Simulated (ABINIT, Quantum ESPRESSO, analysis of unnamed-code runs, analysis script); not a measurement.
# Where V_H puts its levels in AlH3 (R-3c) (Quantum ESPRESSO)

Aim: transition levels and formation energies of V_H in AlH3 (R-3c), from a cell of 64 host atoms with 1 H taken out.

Method: Quantum ESPRESSO plane-wave DFT, PBEsol, GBRV 1.5 PBEsol potentials, in Quantum ESPRESSO 7.5.

## (1) The structure

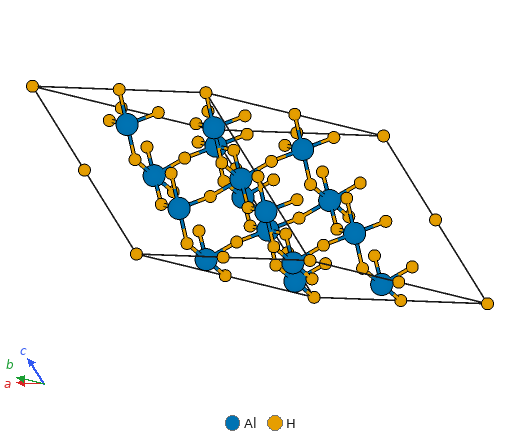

The starting structure, seen from a free direction (aluminium blue, hydrogen orange). Bonds to atoms that aren't drawn are left out. Some periodic images of atoms are drawn too.

The cell holds 63 atoms: 16 Al and 47 H. Cell: a = 9.315 Å, b = 9.315 Å, c = 9.315 Å, α = 55.6°, β = 55.6°, γ = 55.6°. It derives from AlH3 (space group R-3c). Nearest the centre at fractional (0.375, 0.549, 0.701): Al57 at 1.72 Å, Al25 at 1.72 Å, H30 at 2.42 Å, H23 at 2.42 Å, H13 at 2.42 Å, H28 at 2.42 Å, H55 at 2.46 Å, H31 at 2.46 Å.

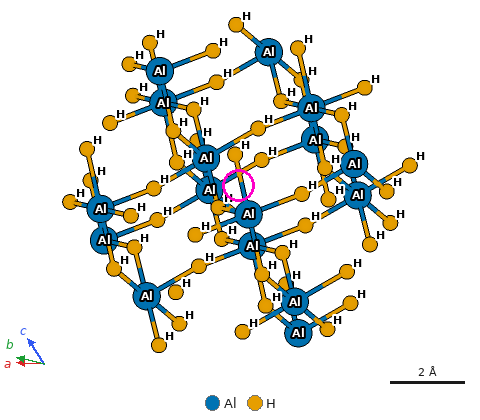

The atoms within 5 Å of the centre. A ring marks the centre wherever it is empty. Bonds to atoms that aren't drawn are left out.

Structure file:

```
CELL_PARAMETERS angstrom
4.34408 2.50806 7.84861
-4.34408 2.50806 7.84861
0.00000 -5.01612 7.84861
ATOMIC_POSITIONS crystal
Al 0.25000 0.25000 0.25000
Al 0.00000 0.00000 0.00000
H 0.20133 0.37500 0.04867
H 0.37500 0.04867 0.20133
H 0.45133 0.29867 0.12500
H 0.12500 0.45133 0.29867
H 0.29867 0.12500 0.45133
H 0.04867 0.20133 0.37500
Al 0.25000 0.25000 0.75000
Al 0.00000 0.00000 0.50000
H 0.20133 0.37500 0.54867
H 0.37500 0.04867 0.70133
H 0.45133 0.29867 0.62500
H 0.12500 0.45133 0.79867
H 0.29867 0.12500 0.95133
H 0.04867 0.20133 0.87500
Al 0.25000 0.75000 0.25000
Al 0.00000 0.50000 0.00000
H 0.20133 0.87500 0.04867
H 0.37500 0.54867 0.20133
H 0.45133 0.79867 0.12500
H 0.12500 0.95133 0.29867
H 0.29867 0.62500 0.45133
H 0.04867 0.70133 0.37500
Al 0.25000 0.75000 0.75000
Al 0.00000 0.50000 0.50000
H 0.20133 0.87500 0.54867
H 0.45133 0.79867 0.62500
H 0.12500 0.95133 0.79867
H 0.29867 0.62500 0.95133
H 0.04867 0.70133 0.87500
Al 0.75000 0.25000 0.25000
Al 0.50000 0.00000 0.00000
H 0.70133 0.37500 0.04867
H 0.87500 0.04867 0.20133
H 0.95133 0.29867 0.12500
H 0.62500 0.45133 0.29867
H 0.79867 0.12500 0.45133
H 0.54867 0.20133 0.37500
Al 0.75000 0.25000 0.75000
Al 0.50000 0.00000 0.50000
H 0.70133 0.37500 0.54867
H 0.87500 0.04867 0.70133
H 0.95133 0.29867 0.62500
H 0.62500 0.45133 0.79867
H 0.79867 0.12500 0.95133
H 0.54867 0.20133 0.87500
Al 0.75000 0.75000 0.25000
Al 0.50000 0.50000 0.00000
H 0.70133 0.87500 0.04867
H 0.87500 0.54867 0.20133
H 0.95133 0.79867 0.12500
H 0.62500 0.95133 0.29867
H 0.79867 0.62500 0.45133
H 0.54867 0.70133 0.37500
Al 0.75000 0.75000 0.75000
Al 0.50000 0.50000 0.50000
H 0.70133 0.87500 0.54867
H 0.87500 0.54867 0.70133
H 0.95133 0.79867 0.62500
H 0.62500 0.95133 0.79867
H 0.79867 0.62500 0.95133
H 0.54867 0.70133 0.87500
```

The host's dielectric constants go in as inputs: (5.00, 5.00, 5.21) along x, y and z for the electrons alone, (11.75, 11.75, 14.61) along x, y and z with the ions, from a response run on this crystal (DFPT, PBEsol, ph.x of Quantum ESPRESSO) at that run's own cell.

The cell's shortest repeat is 8.7 Å.

## (2) Quantum ESPRESSO: the charge states

Each charge needs its own total energy at its own relaxed structure. The atoms start from small random displacements, which break the symmetry of the ideal sites. A uniform background keeps charged cells neutral.

Method: Quantum ESPRESSO plane-wave DFT, PBEsol, GBRV 1.5 PBEsol potentials. One state in full; the table below says how the others differ.

File pw.in:

```
&CONTROL
  calculation = 'relax'
  prefix = 'pwscf'
  outdir = './tmp'
  pseudo_dir = './pseudo'
  tprnfor = .true.
  disk_io = 'low'
  nstep = 70
  forc_conv_thr = 0.00078
  etot_conv_thr = 0.0001
/
&SYSTEM
  ibrav = 0
  nat = 63
  ntyp = 2
  ecutwfc = 40
  ecutrho = 324
  nbnd = 52
  occupations = 'fixed'
  tot_charge = -1
  nosym = .true.
/
&ELECTRONS
  conv_thr = 6d-08
  electron_maxstep = 100
  mixing_beta = 0.5
/
&IONS
  ion_dynamics = 'bfgs'
/
ATOMIC_SPECIES
Al    26.9815 al_pbesol_v1.uspp.F.UPF
H      1.0080 h_pbesol_v1.4.uspp.F.UPF
CELL_PARAMETERS angstrom
   4.3440843242    2.5080583060    7.8486105122
  -4.3440843242    2.5080583060    7.8486105122
   0.0000000000   -5.0161164122    7.8486105112
ATOMIC_POSITIONS crystal
Al     0.2499132591    0.2438211868    0.2519415271
Al     0.0067458790   -0.0016357403   -0.0016886084
[... 10 atom lines left out ...]
H      0.4495473038    0.2947535082    0.6317938522
H      0.1301057926    0.4462630393    0.8011619514
[... 8 atom lines left out ...]
H      0.2962251783    0.6268429289    0.4467049936
[... 1 atom line left out ...]
Al     0.2517902265    0.7431541847    0.7519893138
[... 1 atom line left out ...]
H      0.1946442406    0.8763170309    0.5529490678
H      0.4548980598    0.7964713543    0.6196763800
[... 1 atom line left out ...]
H      0.2978479665    0.6201666947    0.9512854345
H      0.0444613025    0.7058849205    0.8782739470
[... 10 atom lines left out ...]
H      0.6973838346    0.3786312522    0.5448130526
[... 2 atom lines left out ...]
H      0.6271723075    0.4447938335    0.7992618933
[... 9 atom lines left out ...]
H      0.5537444965    0.6985250310    0.3701206330
[... 1 atom line left out ...]
Al     0.5036955273    0.5027329869    0.4932910027
[... 5 atom lines left out ...]
H      0.5458277551    0.7002648110    0.8817957910
K_POINTS crystal
1
0.25 0.25 0.25 1.0
```

File pp_potential.in:

```
&INPUTPP
  prefix = 'pwscf'
  outdir = './tmp'
  filplot = 'potential.dat'
  plot_num = 11
/
&PLOT
  nfile = 1
  filepp(1) = 'potential.dat'
  iflag = 3
  output_format = 6
  fileout = 'potential.cube'
/
```

On the command line:

```
$ OMP_NUM_THREADS=1 mpirun -n 2 pw.x -in pw.in > pw.out
$ OMP_NUM_THREADS=1 mpirun -n 2 pp.x -in pp_potential.in > pp_potential.out
```

What it wrote:

```text
[shortened: banners, details of potentials and solvers, and blank lines are left out]
     bravais-lattice index     =            0
     lattice parameter (alat)  =      17.6021  a.u.
     unit-cell volume          =    3462.3941 (a.u.)^3
     number of atoms/cell      =           63
     number of atomic types    =            2
     number of electrons       =        96.00
     number of Kohn-Sham states=           52
     kinetic-energy cutoff     =      40.0000  Ry
     charge density cutoff     =     324.0000  Ry
     scf convergence threshold =      6.0E-08
     mixing beta               =       0.5000
     number of iterations used =            8  plain     mixing
     energy convergence thresh.=      1.0E-04
     force convergence thresh. =      7.8E-04
     Exchange-correlation= SLA  PW   PSX  PSC
                           (   1   4  10   8   0   0   0)
     nstep                     =           70
     crystal axes: (cart. coord. in units of alat)
               a(1) = (   0.466373   0.269260   0.842612 )
               a(2) = (  -0.466373   0.269260   0.842612 )
               a(3) = (   0.000000  -0.538521   0.842612 )
     PseudoPot. # 1 for Al read from file:
     al_pbesol_v1.uspp.F.UPF
     Pseudo is Ultrasoft + core correction, Zval =  3.0
[...]
PseudoPot. # 2 for H  read from file:
     h_pbesol_v1.4.uspp.F.UPF
     Pseudo is Ultrasoft, Zval =  1.0
     atomic species   valence    mass     pseudopotential
     Al                3.00    26.98150     Al( 1.00)
     H                 1.00     1.00800     H ( 1.00)
     No symmetry found
     site n.     atom                  positions (alat units)
[...]
k = 0.0000-0.0000 0.2967 ( 14823 PWs)   bands (ev):
    -7.4527  -6.3678  -5.3592  -5.3372  -5.2635  -5.1389  -5.1173  -4.9528
[...]
highest occupied, lowest unoccupied level (ev):     4.1630    4.4983
!    total energy              =    -160.13322079 Ry
     estimated scf accuracy    <       0.00000002 Ry
[...]
convergence has been achieved in  10 iterations
     Forces acting on atoms (cartesian axes, Ry/au):
     atom    1 type  1   force =    -0.01894432    0.00866270    0.01604600
[...]
Total force =     0.166380     Total SCF correction =     0.000077
[...]
number of scf cycles    =   1
     number of bfgs steps    =   0
     energy             new  =    -160.1332207939 Ry
     new trust radius        =       0.0573573059 bohr
[...]
ATOMIC_POSITIONS (crystal)
Al               0.2494246509        0.2456402916        0.2516929008
[...]
Self-consistent Calculation
[...]
k = 0.0000-0.0000 0.2967 ( 14823 PWs)   bands (ev):
    -7.4059  -6.3199  -5.2796  -5.2464  -5.2094  -5.0902  -5.0540  -4.9128
[...]
highest occupied, lowest unoccupied level (ev):     3.1546    4.4743
!    total energy              =    -160.21648118 Ry
[...]
convergence has been achieved in   6 iterations
     Forces acting on atoms (cartesian axes, Ry/au):
     atom    1 type  1   force =     0.00013679   -0.00008528    0.00015237
[...]
Total force =     0.002653     Total SCF correction =     0.000007
[...]
bfgs converged in  25 scf cycles and  24 bfgs steps
[...]
End of BFGS Geometry Optimization
     Final energy             =    -160.2164811800 Ry
[...]
ATOMIC_POSITIONS (crystal)
Al               0.2489819510        0.2510193585        0.2494282059
[...]
JOB DONE.
```

Elapsed: 6.3 min, on 2 MPI ranks of Arm Neoverse V2, shared host; peak memory 1.1 GiB.

The runs, on 2 MPI ranks of Arm Neoverse V2, shared host:

| charge | moment held (μB) | k-points | occupations | outcome | force calls | largest force component (eV/Å) | time |
| --- | --- | --- | --- | --- | --- | --- | --- |
| −1 | no spin | one point at (¼, ¼, ¼) | fixed | converged | 25 | 0.018 | 6.3 min |
| −1 | no spin | 2×2×2 shifted by half a step | fixed | converged | 1 | 0.089 | 53 s |
| 0 | 1 | one point at (¼, ¼, ¼) | fixed | converged | 20 | 0.018 | 11 min |
| +1 | no spin | one point at (¼, ¼, ¼) | fixed | converged | 23 | 0.017 | 5.6 min |
| 0 | 1 | 2×2×2 shifted by half a step | fixed | converged | 1 | 0.10 | 2.1 min |
| +1 | no spin | 2×2×2 shifted by half a step | fixed | converged | 1 | 0.13 | 47 s |

## (3) Corrections and levels

A charged cell interacts with its periodic copies and the background. The energy of a point charge, screened by the host's static dielectric constant, removes the leading part. The potential at far atoms (Gaussian weight of 0.7 Å), less the host's and less the model's, gives a shift, which enters times the charge.

The host is the defect-free supercell at the same k-points; band edges come from the unit cell, dense mesh. Chemical potentials: Al (fcc) and H (H2 molecule), in the same program.

Quantum ESPRESSO, by state, in eV:

| charge | moment (μB) | energy over the host, electrons at the valence top | point-charge term | shift at far sites | its spread | correction |
| --- | --- | --- | --- | --- | --- | --- |
| −1 | 0 | 19.043 | 0.206 | 0.069 | 0.096 | 0.137 |
| 0 | 1 | 16.948 | 0.000 | 0.005 | 0.026 | 0.000 |
| +1 | 0 | 14.420 | 0.206 | -0.061 | 0.134 | 0.145 |

Potentials at atomic sites for charge −1, some of the atoms:

| atom | distance from the model charge, at the starting site (Å) | potential less the host's (eV) | point-charge model (eV) |
| --- | --- | --- | --- |
| Al57 | 1.432 | 0.453 | 0.391 |
| H28 | 2.434 | 0.203 | 0.098 |
| H45 | 2.474 | 0.011 | 0.090 |
| H47 | 2.607 | -0.066 | 0.044 |
| H37 | 3.290 | 0.718 | -0.017 |
| H54 | 3.497 | -0.001 | -0.030 |
| Al48 | 3.895 | -0.005 | -0.054 |
| Al33 | 4.003 | -0.113 | -0.054 |
| H44 | 4.278 | -0.035 | -0.061 |
| H53 | 4.301 | 0.046 | -0.070 |
| H4 | 4.324 | -0.051 | -0.053 |
| H61 | 4.358 | -0.047 | -0.062 |
| H12 | 4.637 | 0.038 | -0.051 |
| H19 | 4.669 | -0.026 | -0.070 |
| Al32 | 4.750 | 0.037 | -0.081 |
| H50 | 4.948 | -0.059 | -0.070 |

Levels between the charges obtained, the lowest state of each, in eV from the valence top:

| level | corrected | uncorrected |
| --- | --- | --- |
| (+1/0) | 2.383 | 2.528 |
| (0/−1) | 2.231 | 2.095 |

Limit set by the element alone; other compounds of these elements are not counted. Chemical potentials from the elements' reference states: Al 0.00 eV, H -0.05 eV. Formation energies (Al-rich), with the Fermi level at the valence top and at the conduction bottom (gap 2.31 eV):

| charge | at valence top (eV) | at conduction bottom (eV) | correction included (eV) |
| --- | --- | --- | --- |
| +1 | -1.08 | 1.23 | 0.14 |
| 0 | 1.30 | 1.30 | 0.00 |
| −1 | 3.53 | 1.23 | 0.14 |

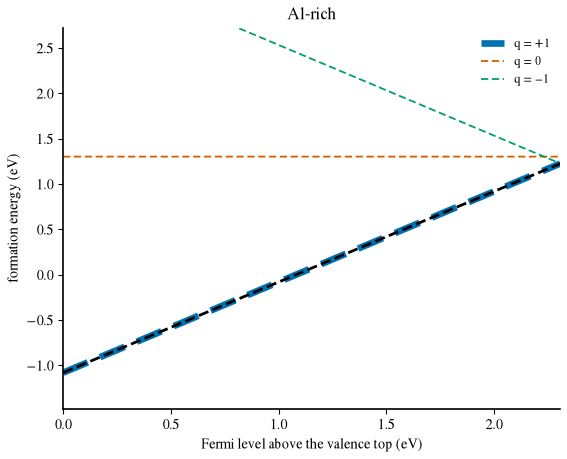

Formation energy against Fermi level; the thick line follows the lowest charge state.

Limit set by the element alone; other compounds of these elements are not counted. Chemical potentials from the elements' reference states: H 0.00 eV, Al -0.16 eV. Formation energies (H-rich), with the Fermi level at the valence top and at the conduction bottom (gap 2.31 eV):

| charge | at valence top (eV) | at conduction bottom (eV) | correction included (eV) |
| --- | --- | --- | --- |
| +1 | -1.03 | 1.28 | 0.14 |
| 0 | 1.36 | 1.36 | 0.00 |
| −1 | 3.59 | 1.28 | 0.14 |

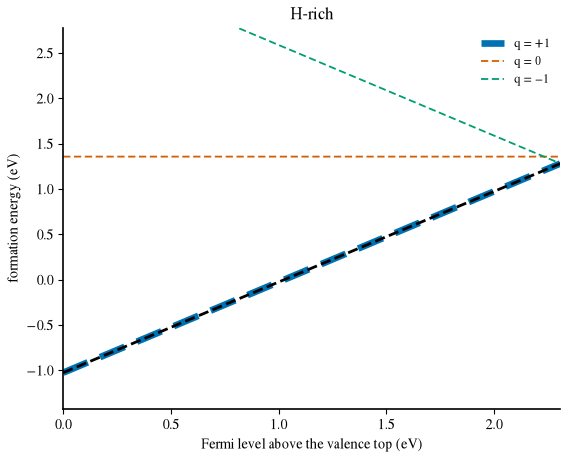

Formation energy against Fermi level; the thick line follows the lowest charge state.

## (4) Results

- gap of the host: 2.31 eV
- formation energy at charge plus 1, Fermi level at the valence top, the exchanged atoms from their elements: -1.03 eV

With Quantum ESPRESSO, V_H has no stable level inside the gap between charges −1 and +1, with (+1/−1) at 2.31 (just past the conduction bottom) eV from the valence top, in a gap of 2.31 eV (charges −1 to +1 were run). The largest correction, 0.145 eV at charge +1, is 0.206 eV from the point charge and -0.061 eV from the shift. Of the steps between neighbouring charges, (+1/0) (2.38 eV) lies outside the gap. Where such a step puts a carrier into a host band, it costs more at these k-points than at the band edge (no band-filling term is applied), and its value means little; where the carrier stays bound, the too small gap or a large relaxation puts the step outside. The step into charge 0 lies higher than the step out of it, so by these energies that charge is never the lowest (negative-U order). (0/−1) stands at 2.23 eV corrected and at 2.09 eV with the shift of the neutral cell alone; the second value is within 0.25 eV of a band edge or past it. The correction assumes a bound carrier. (+1/−1) lies within 0.15 eV of a band edge, inside the error of the method. The potential shift scatters over the far sites; times the charge that is up to 0.13 eV, a measure of how far the corrections hold. At the relaxations' single k-point the defect-free supercell missed the unit cell's energy by 0.02 eV an atom, so the energies were taken again on a 2×2×2 mesh, where forces reach 0.13 eV/Å: the structures are not quite minima there. Under Al-rich conditions the lowest formation energy of the charges run is negative for Fermi levels from 0.00 to 1.08 eV. Under H-rich conditions the lowest formation energy of the charges run is negative for Fermi levels from 0.00 to 1.03 eV. The elemental reference is the H2 molecule, taken at 0 K, with no correction of the binding and no zero-point energy. Keep in mind: periodic copies of the defect are only 8.7 Å apart; PBEsol makes the gap too small and tends to spread out bound carriers; force components of up to 0.13 eV/Å remain in a run at the final settings.

[Logs are printed without paths, hosts, clocks, repeated set-up lines and the standing remarks that a program may print on its own settings, such as how far it seeks lower states.]

[Hosts, paths, dates, database ids (printed as entryN), source tags and the programs' standing remarks are cut or masked in the printed files.]

[Where a table of states has a column of steps, it counts the stored structures, which are thinned; the runs took as many ionic steps or more.]

[For some hosts the program warned that the k-mesh of the response run may be too coarse for force constants and the static dielectric constant; such warnings are not shown here.]
